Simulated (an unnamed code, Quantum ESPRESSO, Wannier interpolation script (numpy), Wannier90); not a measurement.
# Cs: spin Hall conductivity from Wannier functions

How well does Cs turn a charge current into a spin current?

Method: PBE, plane waves, spinors with spin–orbit coupling; Wannier interpolation on the unnamed code's states.

## (1) The starting structure

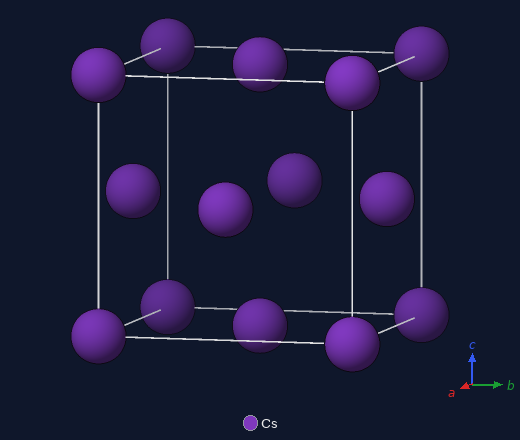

The starting structure, seen slightly off an axis (caesium purple). This picture shows the conventional cell, with its axes. Some periodic images of atoms are drawn too.

The cell is taken from the Materials Project. This is not the structure that the element takes at ambient conditions.

## (2) The state with spin–orbit coupling

A spin Hall current needs spin–orbit coupling here, so the states are spinors from the start. The run fixes the density and the energy scale for the windows of the Wannier step. A path through the zone is solved too, as a test for the model.

Input file input.yaml:

```yaml
crystal:
  lattice:
    - [0.0, 3.94833574, 3.94833574]
    - [3.94833574, 0.0, 3.94833574]
    - [3.94833574, 3.94833574, 0.0]
  atoms:
    - { symbol: Cs, position: [0.0, 0.0, 0.0] }
kpoints:
  mp_grid: { grid: [5, 5, 5] }
  band_path:
    path:
      - [0.0, 0.0, 0.0]
      - [0.5, 0.0, 0.5]
      - [0.625, 0.25, 0.625]
      - [0.375, 0.375, 0.75]
      - [0.0, 0.0, 0.0]
      - [0.5, 0.5, 0.5]
    npoints: 15
scf:
  occupations: { method: fermi_dirac, width: 0.05 }
  n_extra_bands: 9
  max_iter: 120
hamiltonian:
  xc: pbe
magnetization:
  noncollinear: true
  spin_orbit: true
output:
  write_bands: true
  eigenvalues: true
checkpoint:
  write: ck
```

Run with:

```console
> dft run input.yaml --threads 2 --pin off --max-ram 6144MiB --backend cpu --events-out ev --progress --plain --runs-dir out
```

Numbers of over 12 decimals in the logs are rounded to 6 here.

Output:

```text
scf.n_extra_bands = 9 over 9 filled bands (N_el = 9.0): the run solves 18 bands
Engine: dft, aarch64-unknown-linux-gnu
Pseudopotentials: kind: paw_fr
Pseudopotential: Cs, paw_fr, valence charge 9, recommended cutoff 420 eV (normal), Cs.paw#standard-fr
Functional definition: PBE
  parameter kappa = 0.804
  parameter beta = 0.066725
  exchange = pbe_x(kappa = kappa, mu = beta*pi^2/3)
  correlation = pbe_c(beta = beta)
non-collinear run that drives no moment, with spin-orbit: no starting moment large enough to seed its density (crystal.atoms[].spin), no starting occupations that ask for one, no magnetisation constraint and no magnetic field, so the semilocal B_xc is pinned to zero
Crystal: 1 atoms, lattice volume = 123.104 Å³
Basis set: ecut = 420 eV, 2421 PW (Γ)
Bands: 18, of which v1, the nominal top of the filled ones, is band 9 counted from 1 (8 counted from 0)
Symmetry: 48 space group operations + 48 with time reversal
Magnetic group: BNS 225.117 (UNI 1619), of the structure as read, at distance tolerance 5.0e-5 Å
k-points: 10 of 125
Projection manifold: j_resolved (fully-relativistic pseudo-atomic orbitals)
Non-local potential: Cs, projectors of the file, l = 0: 3, l = 1: 4, l = 2: 4, l = 3: 4
PAW form: soft (Blöchl's): semilocal exchange-correlation on the pseudo side does not see the compensation charge
PAW one-centre angular grid: Cs, 194 points (default); XC on 64 Gauss nodes
Initial density: superposition of atomic densities (chi_scale 0.1, normalization cell)
Initial wavefunctions: pseudopotential atomic-orbital guess
Functional: x = pbe(κ = 0.804, μ = 0.219515), c = pbe(β = 0.066725)
SCF iter   1: F=—  HF=-5675.045773 eV  |F-HF|=—  |Δ(HF+E_count)|=         —  Δρ=2.11e-3  dr2=2.02e-2  dr2_m=0.00e0 (ungated)  ethr=3.10e-3  |M|=0.00e0 ∫|m|=0.00e0 μB  |m|>n=0.0e0 m-floor=0.0e0 τ_xc=0.0e0  β_m=0.30  ⟨swp⟩=8.4  Hψ=619  notcnv=0
preconditioner: auto → none  [insulator: Δε(μ)=0.260 eV  Ē_g=2.616 eV  σ=0.050 eV  W_gap=0.55  n_scr=14 (ndim 8)  ℏωp=3.3 eV  f_vac=0.000  D(μ)=0.53/eV (n_scr^D=0)  ε∞_Penn≈2.6]
SCF iter   2: F=—  HF=-5675.041910 eV  |F-HF|=—  |Δ(HF+E_count)|=   3.86e-3  Δρ=1.12e-3  dr2=6.69e-3  dr2_m=0.00e0 (ungated)  ethr=2.24e-4  |M|=0.00e0 ∫|m|=0.00e0 μB  |m|>n=0.0e0 m-floor=0.0e0 τ_xc=0.0e0  β_m=0.49  ⟨swp⟩=2.4  Hψ=171  notcnv=0  defer=20
SCF iter   3: F=—  HF=-5675.041397 eV  |F-HF|=—  |Δ(HF+E_count)|=   5.13e-4  Δρ=3.71e-4  dr2=2.65e-4  dr2_m=0.00e0 (ungated)  ethr=7.43e-5  |M|=0.00e0 ∫|m|=0.00e0 μB  |m|>n=0.0e0 m-floor=0.0e0 τ_xc=0.0e0  β_m=0.74  ⟨swp⟩=2.0  Hψ=150  notcnv=0  defer=20
SCF iter   4: F=—  HF=-5675.041536 eV  |F-HF|=—  |Δ(HF+E_count)|=   1.39e-4  Δρ=5.06e-5  dr2=3.20e-6  dr2_m=0.00e0 (ungated)  ethr=2.95e-6  |M|=0.00e0 ∫|m|=0.00e0 μB  |m|>n=0.0e0 m-floor=0.0e0 τ_xc=0.0e0  β_m=0.71  ⟨swp⟩=2.3  Hψ=129  notcnv=0  defer=20
SCF iter   5: F=—  HF=-5675.041562 eV  |F-HF|=—  |Δ(HF+E_count)|=   2.59e-5  Δρ=9.28e-6  dr2=1.03e-7  dr2_m=0.00e0 (ungated)  ethr=3.56e-8  |M|=0.00e0 ∫|m|=0.00e0 μB  |m|>n=0.0e0 m-floor=0.0e0 τ_xc=0.0e0  β_m=0.86  ⟨swp⟩=2.0  Hψ=120  notcnv=0  defer=20
SCF iter   6: F=-5675.041562 eV  HF=-5675.041562 eV  |F-HF|=5.65e-10  |Δ(HF+E_count)|=   1.31e-7  Δρ=8.12e-7  dr2=7.60e-10  dr2_m=0.00e0 (ungated)  ethr=1.11e-9  |M|=0.00e0 ∫|m|=0.00e0 μB  |m|>n=0.0e0 m-floor=0.0e0 τ_xc=0.0e0  ⟨swp⟩=7.6  Hψ=404  notcnv=0
SCF 1 converged in 6 iterations: F = -5675.041562 eV  dr2 = 7.60e-10
  greatest PAW one-centre occupation: 0.930 electrons in one spin orbital (limit 2), on the Cs atom at site 0 (counted from 0), in its partial waves of l = 0
NSCF: frozen V_eff on 76 k-points
SCF converged after 6 iterations
Magnetization: |M| = 0.0000 μB,  M = (+0.0000, +0.0000, +0.0000) μB
Absolute magnetization: 0.0000 μB (∫|m|)
  site 0: m = (+0.0000, +0.0000, +0.0000) μB, |m| = 0.0000 μB  (R = 2.30 Å)
Free energy (F): -5675.041562 eV
Harris-Foulkes:  -5675.041562 eV  (|F-HF|=5.65e-10)
Internal energy: -5675.037288 eV  (E = F + TS)
E sigma→0 (E₀):  -5675.039425 eV
Entropy (-TS):   -0.004275 eV (-4.275 meV/atom)
Fermi energy:    1.983426 eV
--- Per-component energies (eV) ---
  E_band       = -95.205463
  E_kinetic    = 140.744576
  E_local      = -406.666890  (includes V_loc(G=0)·N_el)
  E_nonlocal   = 30.122935
  E_hartree    = 143.011753
  E_xc         = -172.745395
  E_vxc        = -124.358607  (∫ρ·V_xc dr)
  E_paw        = -5070.902648  (= ΣΔE_a)
  E_vpaw       = -21.071055  (= ΣTr[D̂ρ^β])
  E_aug_tail   = -0.000001  (compensation charges beyond the density's cutoff)
  E_ewald      = -338.601617
  E_smearing   = -0.004275  (= −TS)
  E_closure    = 0.000000  (closes the sum)
  Σ components = -5675.041562   (vs F -5675.041562, Δ=0.00e0)
--- Band table (eV; the first three rows and the last of 10) ---
  k-point 0: bands = [... 5 lower, -8.1956, -8.1956, -8.1956, 0.3367, 0.3367, 4.3411, 4.3411, 4.3411, ... 5 higher]
  k-point 1: bands = [... 5 lower, -8.2266, -8.2015, -8.2015, 0.7147, 0.7147, 3.7624, 3.7624, 4.4301, ... 5 higher]
  k-point 2: bands = [... 5 lower, -8.2747, -8.2109, -8.2109, 1.6282, 1.6282, 2.9118, 2.9118, 4.2428, ... 5 higher]
  k-point 9: bands = [... 5 lower, -8.2767, -8.2444, -8.2444, 2.3674, 2.3674, 3.1215, 3.1215, 3.1811, ... 5 higher]
```

Elapsed: 8.3 s, on 2 threads of Arm Neoverse V1, shared host; peak memory 0.49 GiB; 16 s of CPU time.

Reading the cycles: dr2 is the Hartree energy of the density residual (eV), the measure of convergence; HF is the Harris–Foulkes estimate of the energy, which meets the free energy F at convergence.

Read from the output:

```yaml
fermi_energy: 1.983 eV
```

The run, held to time reversal, converged; its Fermi energy lies at 1.98 eV on this program's zero.

## (3) Overlaps and projections

Hall sums need up to millions of k-points, far too many to solve directly. Wannier functions carry the Hamiltonian from a coarse mesh to any point. States in the frozen window are kept exactly on the mesh, and the wide outer window gives the s and p orbitals states to project on.

Trial orbitals: Cs 6s and Cs 6p (8 spinor functions). The windows are counted from the Fermi energy of the run before: outer to 23.0 eV above it, frozen to 1.9 eV.

input.yaml, the sections that differ from step 2:

```yaml
kpoints:
  mp_grid: { grid: [5, 5, 5] }
checkpoint:
  read: ck
output:
  wannier:
    kmesh: [3, 3, 3]
    projections: [{ species: Cs, l: s, shell: 6 }, { species: Cs, l: p, shell: 6 }]
    seedname: w
    disentanglement: { window: [0.19, 24.98], frozen_window: [0.19, 3.89] }
# crystal, scf, hamiltonian, magnetization: as in step 2
```

Output:

```text
Cs: the file doesn't list 6p, so it is added from the neutral free atom; the dataset's partial waves leave at most 4.1e-4 of an orbital's norm unspanned inside its sphere
[...]
Crystal: 1 atoms, lattice volume = 123.104 Å³
Basis set: ecut = 420 eV, 2421 PW (Γ)
Bands: 18, of which v1, the nominal top of the filled ones, is band 9 counted from 1 (8 counted from 0)
Symmetry: 48 space group operations + 48 with time reversal
[...]
k-points: 10 of 125
Projection manifold: j_resolved (fully-relativistic pseudo-atomic orbitals)
[...]
Stability of the state it starts from, as read at its close in the noncollinear treatment: not read negative (Ritz values of 1 − χ₀K, real part plus size of imaginary part, from 0.92 to 1.4, by its mixing steps under the symmetry group of the SCF that read it)
[...]
iter 1 solved again at ethr=6.46e-8 eV; its pass at ethr=3.10e-3 eV (dr2=5.81e-6 eV) is discarded
SCF iter   1: F=—  HF=-5675.041562 eV  |F-HF|=—  |Δ(HF+E_count)|=         —  Δρ=7.48e-7  dr2=7.18e-10  dr2_m=0.00e0 (ungated)  ethr=6.46e-8  |M|=0.00e0 ∫|m|=0.00e0 μB  |m|>n=0.0e0 m-floor=0.0e0 τ_xc=0.0e0  β_m=0.30  ⟨swp⟩=3.9  Hψ=914  notcnv=0
eigensolver tolerance schedule: the retry pair's looser diagonalisation over-reported the residual by 8093.52 of it (diagonalisation noise at 0.20 of the residual, at the tolerance the schedule requests for it); recorded, not acted on — ethr = c·dr2/N_el stays at c = 1.0e-1
[...]
SCF iter   2: F=-5675.041562 eV  HF=-5675.041562 eV  |F-HF|=3.55e-10  |Δ(HF+E_count)|=   4.57e-9  Δρ=5.88e-7  dr2=3.93e-10  dr2_m=0.00e0 (ungated)  ethr=7.98e-12  |M|=0.00e0 ∫|m|=0.00e0 μB  |m|>n=0.0e0 m-floor=0.0e0 τ_xc=0.0e0  ⟨swp⟩=7.3  Hψ=387  notcnv=0
SCF 1 converged in 2 iterations: F = -5675.041562 eV  dr2 = 3.93e-10
[...]
NSCF: frozen V_eff on 6 k-points
the Wannier pass solved 6 of the 27 points of its mesh, and has the states at the others by symmetry: states obtained by the crystal's operations at points that were solved too leave a residual of 9.80e-14 eV (read by the count's bands and the next), within 4.76e-6 eV
[...]
SCF converged after 2 iterations
Magnetization: |M| = 0.0000 μB,  M = (+0.0000, +0.0000, +0.0000) μB
Absolute magnetization: 0.0000 μB (∫|m|)
  site 0: m = (+0.0000, +0.0000, +0.0000) μB, |m| = 0.0000 μB  (R = 2.30 Å)
Free energy (F): -5675.041562 eV
[...]
Internal energy: -5675.037288 eV  (E = F + TS)
E sigma→0 (E₀):  -5675.039425 eV
Entropy (-TS):   -0.004275 eV (-4.275 meV/atom)
Fermi energy:    1.983427 eV
[...]
--- Band table (eV; the first three rows and the last of 10) ---
  k-point 0: bands = [... 5 lower, -8.1956, -8.1956, -8.1956, 0.3367, 0.3367, 4.3411, 4.3411, 4.3411, ... 5 higher]
  k-point 1: bands = [... 5 lower, -8.2266, -8.2015, -8.2015, 0.7147, 0.7147, 3.7624, 3.7624, 4.4301, ... 5 higher]
  k-point 2: bands = [... 5 lower, -8.2747, -8.2109, -8.2109, 1.6282, 1.6282, 2.9118, 2.9118, 4.2428, ... 5 higher]
  k-point 9: bands = [... 5 lower, -8.2767, -8.2444, -8.2444, 2.3674, 2.3674, 3.1215, 3.1215, 3.1811, ... 5 higher]
```

Run time: 28 s. Hardware: 2 threads; peak memory 0.65 GiB; 54 s of CPU time.

The run wrote the overlaps, projections and energies for the next step.

## (4) Sums over the zone

Now the model is summed over the zone. Several meshes show the convergence; the finer ones use the symmetry of the state to skip equivalent points.

A script picks the subspace from the projections, lowers the spread by a short descent, and takes spin and orbital operators from the orthonormalised projections. Pairs of states closer than 0.02 eV are damped in the spin and orbital sums (the key broadening serves the optics alone). Meshes are rounded to multiples of the Wannier mesh, and the results are averaged over the point group, which imposes its zeros and equalities. The tops of the windows are set anew from the energies on the Wannier mesh. 

Input file berry.in:

```
seed = w
model = projections
fermi_energy = 1.98343
temperature = 100
threads = 2
electrons = 1
meshes = 21 21 21  45 45 45  69 69 69
reduce_mesh = true
outer_window = 0.19 24.91
frozen_window = 0.19 4.26
subspace_iterations = 15
spread_steps = 150
start = atomic
broadening = 0.05
bands_file = bands.tsv
path = 0 0 0  0.5 0 0.5  0.625 0.25 0.625  0.375 0.375 0.75  0 0 0  0.5 0.5 0.5
check_window = 1.5
```

Run with:

```console
> python berry.py berry.in
```

Output:

```text
Wannier interpolation of Berry-phase quantities

 bands 102, functions 8, k-points 27 (3 3 3), neighbours 8
 states in the outer window: 84 to 92; frozen: 2 to 6
 subspace: Omega_I = 33.7236 A^2 after 15 iterations; least singular value of the projections 3.62e-08; spread descent 150 steps; share on the trial orbitals 0.6304
 total spread 113.9017 A^2
   n      centre (A)                     spread (A^2)
   1    0.0599    0.0015   -0.0420    10.9843
   2    0.0187   -0.0480   -0.0887    10.9539
   3   -0.1280   -0.5400   -0.0721    15.3393
   4    0.2964    0.4164    0.4727    14.9466
   5   -0.4233    0.2750   -0.2068    15.3206
   6    0.0775   -0.4456    0.0767    15.3202
[...]
sums are averaged over 96 operations of the point group (48 with time reversal)
 Fermi level of the model for 1 electrons at 100 K: 1.5654 eV (-418 meV from the typed one)

 bands on the path within 1.5 eV of the Fermi level: miss against the run's own, r.m.s. 259.8 meV, largest 1129 meV (468 levels)
 model ready after 2 s

 anomalous Hall conductivity at the Fermi level (S/cm)
   mesh            T = 0: yz          zx          xy    |  T: yz          zx          xy       seconds   points summed
   21   21   21          0.0         0.0         0.0  |         0.0         0.0         0.0       0.8      9261
   45   45   45          0.0         0.0         0.0  |         0.0         0.0         0.0       0.4      3240
   69   69   69          0.0         0.0         0.0  |         0.0         0.0         0.0       0.8      9828
 mesh 21 21 21: spin Hall z:xy x:yz y:zx      41.3      41.3      41.3; orbital     -58.8     -58.8     -58.8; Nernst   0.000   0.000   0.000
 mesh 45 45 45: spin Hall z:xy x:yz y:zx      26.3      26.3      26.3; orbital     -57.2     -57.2     -57.2; Nernst   0.000   0.000   0.000
 mesh 69 69 69: spin Hall z:xy x:yz y:zx      43.2      43.2      43.2; orbital     -53.7     -53.7     -53.7; Nernst   0.000   0.000   0.000
 largest part removed by the averaging on the shifted mesh 21 21 21 (noise of model and mesh): ahc 30, shc 142, ohc 67

 at the Fermi level, T = 100 K: states below 1.002, density of states 2.468 /eV a cell
[...]
plasma energies xx yy zz (eV):    3.059    3.059    3.059
[...]
spin Hall conductivity ((hbar/e) S/cm); rows current, columns field
   x         0.0        0.0        0.0
             0.0        0.0       43.2
             0.0      -43.2        0.0
   y         0.0        0.0      -43.2
             0.0        0.0        0.0
            43.2        0.0        0.0
   z         0.0       43.2        0.0
           -43.2        0.0        0.0
             0.0        0.0        0.0
 orbital (atom-centred) Hall conductivity ((hbar/e) S/cm); rows current, columns field
   x         0.0        0.0        0.0
             0.0        0.0      -53.7
             0.0       53.7        0.0
   y         0.0        0.0       53.7
             0.0        0.0        0.0
           -53.7        0.0        0.0
   z         0.0      -53.7        0.0
            53.7        0.0        0.0
             0.0        0.0        0.0
[...]
done after 4 s
```

The job ended after 4.4 s (2 threads; peak memory 0.23 GiB).

The model misses the run's bands near the Fermi energy by more than 50 meV r.m.s. or 400 meV, so its sums are not taken as properties.

Numbers from this step:

```
least singular value of the projections            : 3.62e-8
miss along the path near the Fermi energy, r.m.s.  : 0.2598 eV
miss along the path near the Fermi energy, largest : 1.129 eV
```

(Part 1 of 2 ends here.)

[Logs and program files are shortened in this print: banners, set-up blocks, solver, clock and traceback lines can be left out without a mark of their own.]

[Logs are printed without paths, hosts, clocks, repeated set-up lines and the standing remarks that a program may print on its own settings, such as how far it seeks lower states.]

[Hosts, paths, dates, database ids (printed as entryN), source tags and the programs' standing remarks are cut or masked in the printed files.]

[Where a cell is said to come from a database of computed structures, the database is the Materials Project.]

[Lattice constants of own cells that a recipe calls measured were typed without a cited source.]

[This study's Quantum ESPRESSO runs used version 7.5.]
